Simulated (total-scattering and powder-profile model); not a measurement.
# SiO₂: the same G(r) from short and from long data

SiO₂ (space group I4₁/amd, No. 141); a = 13.810 Å and c = 6.434 Å (computed by DFT). G(r) was computed from the structure for X-rays, with the data cut at Q = 12 and 27 Å⁻¹.

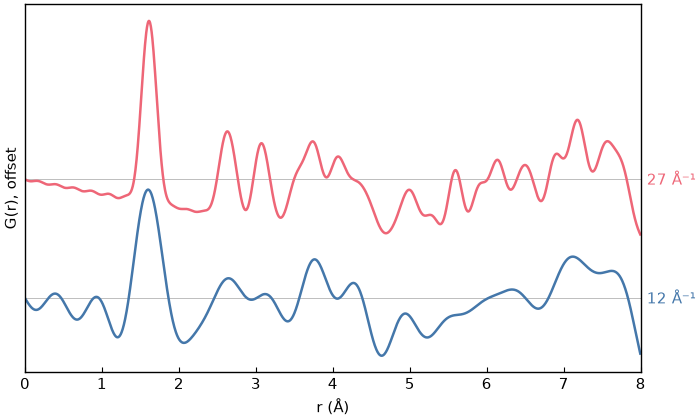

Two distances can be told apart only if they differ by about π/Q_max, which is 0.26 Å at 12 Å⁻¹ and 0.12 Å at 27 Å⁻¹. Thermal motion sets another limit: the pairs at the first distance alone give a peak about 0.22 Å wide, however far the data go. The cut also leaves ripples around every peak, with a period of about 2π/Q_max, 0.52 Å in the lowest curve. They are no distances, though they look like small peaks. This is not the usual form of SiO₂, which has the space group P3₁21.
